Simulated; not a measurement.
## Where O_i (void) puts its levels in the gap of SiC (F-43m)

Aim: at which Fermi levels does O_i (void) in SiC (F-43m) change its charge? The model is a cell of 54 host atoms with 1 O put in.

Program: an electronic-structure code. Level of theory: place-levels on r2SCAN runs: charge-transition levels and formation energies with image-charge correction and potential alignment at the atomic sites; PAW set soft_1. Results are calculated unless marked as measured.

**Measured values to reproduce.**

For SiC, cubic 3C zincblende (literature value), “Insight into the structural, elastic and electronic properties of a new orthorhombic 6O-SiC polytype” (2020, pmc:7200658) quotes earlier work: band gap (indirect gap) 2.4 eV [literature value; measurement temperature and method not stated].

## Step 1: The starting structure

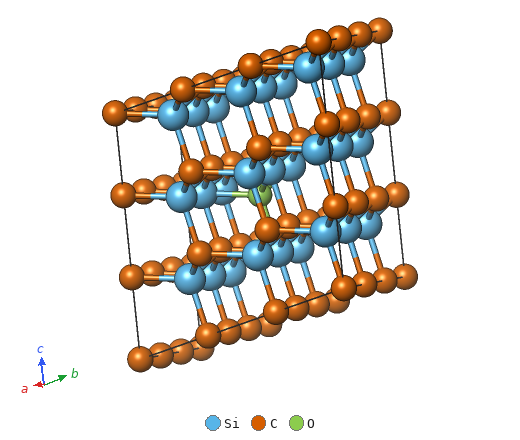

The cell as given, slightly off an axis (silicon blue, carbon orange, oxygen green). Bonds to atoms that aren't drawn are left out. Some periodic images of atoms are drawn too.

The cell holds 55 atoms: 27 Si, 27 C and 1 O. Its edges and angles: a = 9.242 Å, b = 9.242 Å, c = 9.242 Å, α = 60.0°, β = 60.0°, γ = 60.0°. It derives from SiC (space group F-43m). Nearest the centre at fractional (0.250, 0.250, 0.917): O55 at 0.00 Å, Si25 at 1.89 Å, Si7 at 1.89 Å, Si19 at 1.89 Å, Si29 at 1.89 Å, C20 at 2.18 Å, C8 at 2.18 Å, C2 at 2.18 Å.

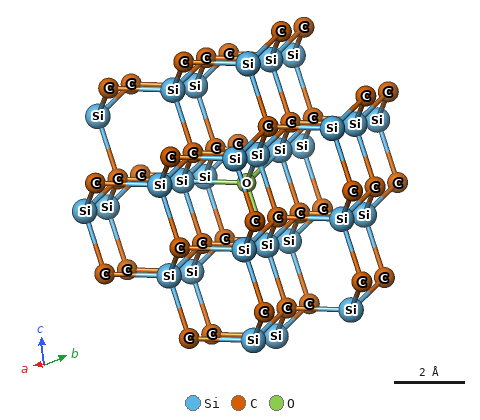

The atoms within 5 Å of the centre.

Coordinates:

```xyz
55
Lattice="0.0000 6.5349 6.5349 6.5349 0.0000 6.5349 6.5349 6.5349 0.0000" Properties=species:S:1:pos:R:3 pbc="T T T"
Si    0.0000    0.0000    0.0000
C     1.0891    1.0891    1.0891
Si    2.1783    2.1783    0.0000
C     3.2674    3.2674    1.0891
Si    4.3566    4.3566    0.0000
C     5.4457    5.4457    1.0891
Si    2.1783    0.0000    2.1783
C     3.2674    1.0891    3.2674
Si    4.3566    2.1783    2.1783
C     5.4457    3.2674    3.2674
Si    6.5349    4.3566    2.1783
C     7.6240    5.4457    3.2674
Si    4.3566    0.0000    4.3566
C     5.4457    1.0891    5.4457
Si    6.5349    2.1783    4.3566
C     7.6240    3.2674    5.4457
Si    8.7132    4.3566    4.3566
C     9.8023    5.4457    5.4457
Si    0.0000    2.1783    2.1783
C     1.0891    3.2674    3.2674
Si    2.1783    4.3566    2.1783
C     3.2674    5.4457    3.2674
Si    4.3566    6.5349    2.1783
C     5.4457    7.6240    3.2674
Si    2.1783    2.1783    4.3566
C     3.2674    3.2674    5.4457
Si    4.3566    4.3566    4.3566
C     5.4457    5.4457    5.4457
Si    6.5349    6.5349    4.3566
C     7.6240    7.6240    5.4457
Si    4.3566    2.1783    6.5349
C     5.4457    3.2674    7.6240
Si    6.5349    4.3566    6.5349
C     7.6240    5.4457    7.6240
Si    8.7132    6.5349    6.5349
C     9.8023    7.6240    7.6240
Si    0.0000    4.3566    4.3566
C     1.0891    5.4457    5.4457
Si    2.1783    6.5349    4.3566
C     3.2674    7.6240    5.4457
Si    4.3566    8.7132    4.3566
C     5.4457    9.8023    5.4457
Si    2.1783    4.3566    6.5349
C     3.2674    5.4457    7.6240
Si    4.3566    6.5349    6.5349
C     5.4457    7.6240    7.6240
Si    6.5349    8.7132    6.5349
C     7.6240    9.8023    7.6240
Si    4.3566    4.3566    8.7132
C     5.4457    5.4457    9.8023
Si    6.5349    6.5349    8.7132
C     7.6240    7.6240    9.8023
Si    8.7132    8.7132    8.7132
C     9.8023    9.8023    9.8023
O     7.6240    7.6240    3.2674
```

Known beforehand: the electronic dielectric constant, 7.06, and the static one, 10.43, computed on the host (DFPT, PBEsol, on the r2SCAN cell), and a cell off the functional's own equilibrium shifts the ionic part.

The cell's shortest repeat is 9.2 Å.

## Step 2: Charge states

Levels follow from differences of total energies between charge states, each relaxed by itself.

Each atom starts 0.05 Å or so off its site in a random direction: a symmetric start keeps its symmetry, and would miss off-centre moves and Jahn–Teller distortions. Forces are taken on a 2×2×2 shifted mesh. The cell holds 2 electrons more than the neutral one, with a uniform background that keeps it neutral on the whole.

The sampling was tested on the host first: at the k-points planned (1x1x1 shifted 0.25 0.25 0.25) its energy lies 0.119 eV an atom from the dense-mesh value, so the final energies take a denser sampling.

One state's input; the others differ in charge, spin, start and seed, and in occupations where the table says so.

qm2.relax/input.yaml reads:

```yaml
crystal:
  lattice:
    - [0.0, 2.17829624, 2.17829624]
    - [2.17829624, 0.0, 2.17829624]
    - [2.17829624, 2.17829624, 0.0]
  atoms:
    - { symbol: Si, position: [0.0, 0.0, 0.0] }
    - { symbol: C, position: [0.25, 0.25, 0.25] }
  supercell: [3, 3, 3]
  defects: [{ interstitial: { symbol: O, position: [0.25, 0.25, 0.916667] } }]
total_charge: -2
basis:
  ecutwfc: 500
  xc_grid: 2
hamiltonian:
  xc: r2scan
  pseudopotentials: { kind: paw, paw: { folder: soft_1 } }
kpoints:
  mp_grid: { grid: [2, 2, 2], shift: [0.5, 0.5, 0.5] }
scf:
  occupations: { method: fixed }
  max_iter: 60
output:
  forces: true
  charged_corrections: { epsilon: 7.06, static_epsilon: 10.43 }
relax:
  f_tol: 0.02
  max_steps: 80
  random_displacement: { amplitude: 0.05, seed: 4874 }
checkpoint:
  write: "../qm2.relax.run"
  compress: false
  write_wavefunctions: true
  write_every: 100000
```

Run with:

```
dft run input.yaml --threads 4 --pin off --max-ram 7536MiB --backend cpu --events-out ev --progress --plain --runs-dir out
```

The run of this state that the levels use, under r2SCAN:

qm2.point/input.yaml reads:

```yaml
crystal:
  checkpoint: "../qm2.relax.run"
  host: checkpoint
total_charge: -2
basis:
  ecutwfc: 500
  xc_grid: 2
hamiltonian:
  xc: r2scan
  pseudopotentials: { kind: paw, paw: { folder: soft_1 } }
kpoints:
  mp_grid: { grid: [2, 2, 2], shift: [0.5, 0.5, 0.5] }
scf:
  occupations: { method: fixed }
  max_iter: 60
output:
  forces: true
  eigenvalues: true
  charged_corrections:
    epsilon: 7.06
    static_epsilon: 10.43
    defect_position: [0.25, 0.25, 0.916667]
  eigenstates: { localisation: true }
  populations: true
checkpoint:
  read: "../qm2.relax.run"
  write: "../qm2.point.run"
  compress: false
  write_wavefunctions: false
  write_every: 100000
```

Relaxations under r2SCAN at a 2×2×2 shifted mesh; times on 4 threads of Arm Neoverse V1, shared host:

```tsv
charge	moment (μB)	occupations	outcome	steps	largest displacement against the far atoms (Å)	time
−2	0	fixed	converged	5	0.13	2.5 min
−1	1	fixed	converged	8	0.14	8.7 min
0	0	fixed	converged	11	0.13	4.7 min
0	2	fixed	converged	8	0.12	8.7 min
```

Single points under r2SCAN at a 2×2×2 shifted mesh; times on 4 threads of Arm Neoverse V1, shared host:

```tsv
charge	moment (μB)	occupations	outcome	time
−2	0	fixed	converged	22 s
−1	1	fixed	converged	56 s
0	0	fixed	converged	28 s
0	2	fixed	converged	59 s
```

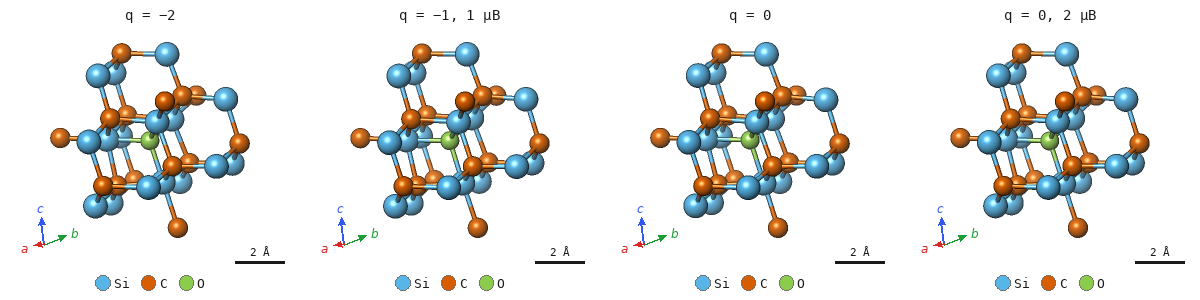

The structures near the centre after relaxation with r2SCAN, by charge.

Distances (Å) from O55 to the nearest atoms after relaxation with r2SCAN:

```tsv
charge	moment (μB)	1.	2.	3.	4.	5.	6.
−2	0	Si 1.79	Si 1.79	Si 1.79	Si 1.79	C 2.31	C 2.31
−1	1	Si 1.82	Si 1.83	Si 1.83	Si 1.83	C 2.24	C 2.26
0	0	Si 1.78	Si 1.86	Si 1.87	Si 1.88	C 2.25	C 2.28
0	2	Si 1.84	Si 1.85	Si 1.85	Si 1.88	C 2.27	C 2.28
```

## Step 3: Placing the levels, r2SCAN

A charged cell interacts with its images and the background, and its potential has another zero than the host's. place-levels removes the first by a point-charge model, screened by the static dielectric constant since the ions have relaxed around the charge, and the second by comparing potentials at atoms far from the defect.

The host is a run of the defect-free crystal in the same cutoffs, grids and k-points, so that basis and sampling errors cancel in part in the differences. The host is run in a cell of 2 atoms on a matching mesh. Its band edges are searched through the zone by a band path, so the gap is smaller than, or equal to, that on the mesh. Chemical potentials are energies per atom of O (O2 molecule), run with the same functional and cutoff.

levels.point.yaml reads:

```yaml
host:
  run: host.point.run
states: [qm2.point.run, qm1_M1.point.run, q0.point.run, q0_M2.point.run]
geometry_from:
  qm2.point.run: qm2.relax.run
  qm1_M1.point.run: qm1_M1.relax.run
  q0.point.run: q0.relax.run
  q0_M2.point.run: q0_M2.relax.run
  host.point.run: host.relax.run
chemical_potentials:
  O:
    energy: -565.989614
    dataset: <sha256 of the dataset>
epsilon: 7.06
static_epsilon: 10.43
vertical:
  - { from: qm2.point.run, to: qm2.point_neutral.run }
  - { from: qm1_M1.point.run, to: qm1_M1.point_neutral.run }
```

Run with:

```
dft place-levels levels.point.yaml -- --threads 4 --pin off --max-ram 7536MiB
```

Numbers of over 12 decimals in the logs are rounded to 6 here.

Log:

```text
[... repeated set-up lines and file paths are left out, and long positions are rounded to six places ...]
(0/-1) 0.243 eV above the valence edge, 1.467 eV under the conduction edge
(-1/-2) 0.748 eV above the valence edge, 0.962 eV under the conduction edge
formation energy of charge 0: +4.327 eV with the Fermi level at the valence edge
formation energy of charge -1: +4.570 eV with the Fermi level at the valence edge
formation energy of charge -2: +5.318 eV with the Fermi level at the valence edge
vertical -2 to 0: no energy, since no alignment is typed
  the change from vertical[0].from (qm2.point.run) to vertical[0].to (qm2.point_neutral.run): by its potential at epsilon 7.06 it stands at 0.285 0.285 0.951, with an rms radius of about 3.5 Å (2.0 2.0 2.0 Å across the planes of the cell's vectors); [...]
vertical -1 to 0: no energy, since no alignment is typed
  the change from vertical[1].from (qm1_M1.point.run) to vertical[1].to (qm1_M1.point_neutral.run): by its spins about the atoms it stands at 0.265 0.244 0.930, with an rms radius of about 2.9 Å (1.7 1.7 1.7 Å across the planes of the cell's vectors); [...]
  edges by r2scan, gap 1.710 eV; the host is sampled to repeats of 18.48 Å
  the defect's cells are sampled to repeats of 18.48 Å, like sampling
  charge 0: +0.000 eV for its dipole among its images, +0.000 omitted
  charge -1: -24617.9589 eV with its correction of +0.070 eV, at epsilon 10.43, aligned at sites: +0.1721 eV, mean over 24 atomic sites at or beyond 4.62 Å from the defect at [0.2500, 0.2500, 0.9167], with +0.000000 for the charge's moments and without [...]
  charge -2: -24607.8333 eV with its correction of +0.547 eV, at epsilon 10.43, aligned at sites: +0.2106 eV, mean over 24 atomic sites at or beyond 4.62 Å from the defect at [0.2500, 0.2500, 0.9167], with +0.000000 for the charge's moments and without [...]
  charge 0: states[2] (q0.point.run) stands 0.078 eV higher, with a moment of 0.00 μB against 2.00
  of states[3] (q0_M2.point.run): its alignment with the host at atomic sites is doubtful: the mean over the far sites moves by +0.0971 eV from their farther parts to their nearer, more than 0.05 eV. [...]
  of states[1] (qm1_M1.point.run): it parts from the run at its places by a charge that spreads by about 1.7 Å along one vector (1.3 Å or more is wide), by the spins about the atoms, where the cell does not tell a trapped carrier from a band state. [...]
  of states[0] (qm2.point.run): it parts from the run at its places by a charge that spreads by about 2 Å along one vector (1.3 Å or more is wide), by its potential at epsilon 7.06, taken for that of held ions (one typed too small widens it), where the cell [...]
  of states[2] (q0.point.run): its alignment with the host at atomic sites is doubtful: the mean over the far sites moves by +0.1018 eV from their farther parts to their nearer, more than 0.05 eV. [...]
  of vertical[0].from (qm2.point.run): it parts from the run at its places by a charge that spreads by about 2 Å along one vector (1.3 Å or more is wide), by its potential at epsilon 7.06, taken for that of held ions (one typed too small widens it), where the [...]
  of vertical[0].to (qm2.point_neutral.run): band_overlap_at_count; unresolved_pair_at_count
  of vertical[1].from (qm1_M1.point.run): stability_check_not_made; [...]
  of vertical[1].to (qm1_M1.point_neutral.run): band_overlap_at_count
```

Wall time 0.34 s (4 threads of Arm Neoverse V1, shared host).

Levels between the charges placed, in eV above the valence top:

```tsv
	gap (eV)	(0/−1)	(−1/−2)
r2SCAN	1.71	0.24	0.75
```

Corrections by state:

```tsv
charge	moment (μB)	image terms and alignment (eV)	band filling (eV)	ε used	over the lowest of its charge, as the program ranks them, band filling apart (eV)
0	2.0	0.000	-	-	0.000
−1	1.0	0.070	-	10.43	0.000
−2	0.0	0.547	-	10.43	0.000
0	0.0	0.000	-	-	0.078
```

The charged structures listed were also run neutral, and place-levels reads from each pair, by the potential or the spins, how wide the charge is by which they differ; that can be the carrier of either run.

```tsv
charge	rms radius (Å)	spread where it is widest against the cell (Å)	wide from (Å)	reading
−1	2.9	1.73	1.31	wide
−2	3.5	2.02	1.31	wide
```

The neutral runs of these pairs need not share the spin of the lowest neutral state, and very wide values only mean spread over the cell.

From the program's caveats on the states, each cut to its opening words:

- charge 0 (2 μB): its alignment with the host at atomic sites is doubtful: the mean over the far sites moves by +0.0971 eV from their farther parts to their nearer, more than [...]
- charge 0 (2 μB), −1 (1 μB): flagged: stability check not made
- charge −1 (1 μB): it parts from the run at its places by a charge that spreads by about 1.7 Å along one vector (1.3 Å or more is wide), by the spins about the atoms, where the [...]
- charge −1 (1 μB): its alignment with the host at atomic sites is doubtful: the mean over the far sites moves by +0.1072 eV from their farther parts to their nearer, more than [...]
- charge −2: it parts from the run at its places by a charge that spreads by about 2 Å along one vector (1.3 Å or more is wide), by its potential at epsilon 7.06, taken for [...]
- charge −2: its alignment with the host at atomic sites is doubtful: the mean over the far sites moves by +0.1305 eV from their farther parts to their nearer, more than [...]
- charge 0: its alignment with the host at atomic sites is doubtful: the mean over the far sites moves by +0.1018 eV from their farther parts to their nearer, more than [...]
- charge 0: filled levels lie above empty ones at the fixed electron count

The host's formation energy from the elements is -0.356 eV per atom; it sets how far the chemical potentials can move.

Limit set by the element alone; other compounds of these elements are not counted. Chemical potentials from the elements' reference states: C 0.00 eV, Si -0.71 eV, O 0.00 eV. Formation energies (C-rich), with the Fermi level at the valence top and at the conduction bottom (gap 1.71 eV):

```tsv
charge	at valence top (eV)	at conduction bottom (eV)	correction included (eV)
0	4.33	4.33	0.00
−1	4.57	2.86	0.07
−2	5.32	1.90	0.55
```

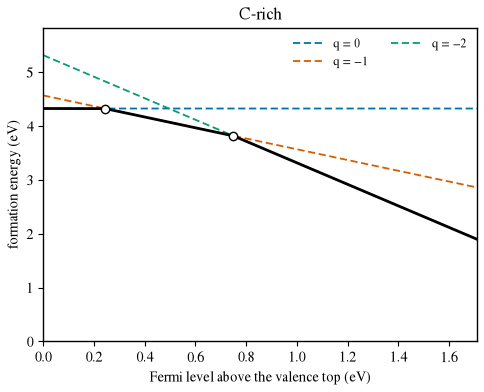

Formation energy against Fermi level; the thick line follows the lowest charge state and circles mark the transition levels.

Limit set by the element alone; other compounds of these elements are not counted. Chemical potentials from the elements' reference states: Si 0.00 eV, C -0.71 eV, O 0.00 eV. Formation energies (Si-rich), with the Fermi level at the valence top and at the conduction bottom (gap 1.71 eV):

```tsv
charge	at valence top (eV)	at conduction bottom (eV)	correction included (eV)
0	4.33	4.33	0.00
−1	4.57	2.86	0.07
−2	5.32	1.90	0.55
```

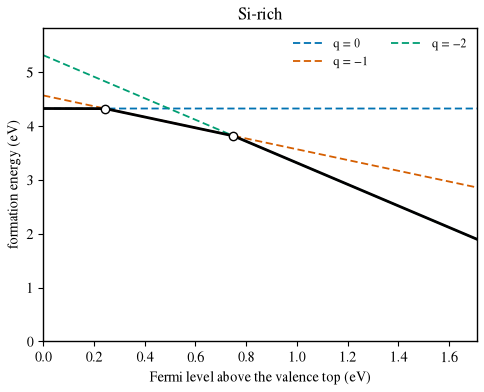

Formation energy against Fermi level; the thick line follows the lowest charge state and circles mark the transition levels.

## Step 4: Results

```json
{
  "gap of the host": "1.71 eV (r2SCAN)",
  "level (0/minus 1)": "0.24 eV above the valence top",
  "level (minus 1/minus 2)": "0.75 eV above the valence top",
  "lowest of the charges placed, just above the valence top (0.02 eV)": "0",
  "lowest of the charges placed, just below the conduction bottom (0.02 eV)": "−2",
  "lowest formation energy at mid-gap of the charges run, C-rich": "3.61 eV",
  "lowest formation energy at mid-gap of the charges run, Si-rich": "3.61 eV"
}
```

**Reading.** Of the charges placed (−2, −1 and 0), the lowest changes at 0.24 eV (0/−1) and 0.75 eV (−1/−2) above the valence top, in a gap of 1.71 eV. Charges above 0 and below −2 were not placed, so these runs say nothing of levels that involve them. States placed: 0 at 2 μB and 0 μB; −1 at 1 μB; −2 at 0 μB. Other spin states or structures, where not listed, weren't placed. O is taken at its element; compounds, which aren't counted here, bound the chemical potentials and would shift these formation energies. The program doubts the alignment of potentials for at least one state, a sign that the cell is small. Keep in mind: r2SCAN makes the gap too small and tends to spread out bound carriers; where a gas molecule sets a chemical potential or the host's formation energy, its binding is uncorrected.

Comparison with the measured values:

| quantity | measured | r2SCAN |
| --- | --- | --- |
| band gap (least gap of the host) (eV) | 2.4 | 1.71 (-0.69 eV) |

Measured values from pmc:7200658 (2020).

Verdict: The band gap is off by -0.69 eV: a clear miss. Local and semilocal functionals usually give gaps below the measured ones. Zero-point and thermal motion shift the measured gap.

[Logs are printed without paths, hosts, clocks, repeated set-up lines and the standing remarks that a program may print on its own settings, such as how far it seeks lower states.]

[Hosts, paths, dates, database ids (printed as entryN), source tags and the programs' standing remarks are cut or masked in the printed files.]

[Where a table of states has a column of steps, it counts the stored structures, which are thinned; the runs took as many ionic steps or more.]

[A defect's name tells the site on which it was built; relaxed atoms can leave that site.]

[For some hosts the program warned that the k-mesh of the response run may be too coarse for force constants and the static dielectric constant; such warnings are not shown here.]
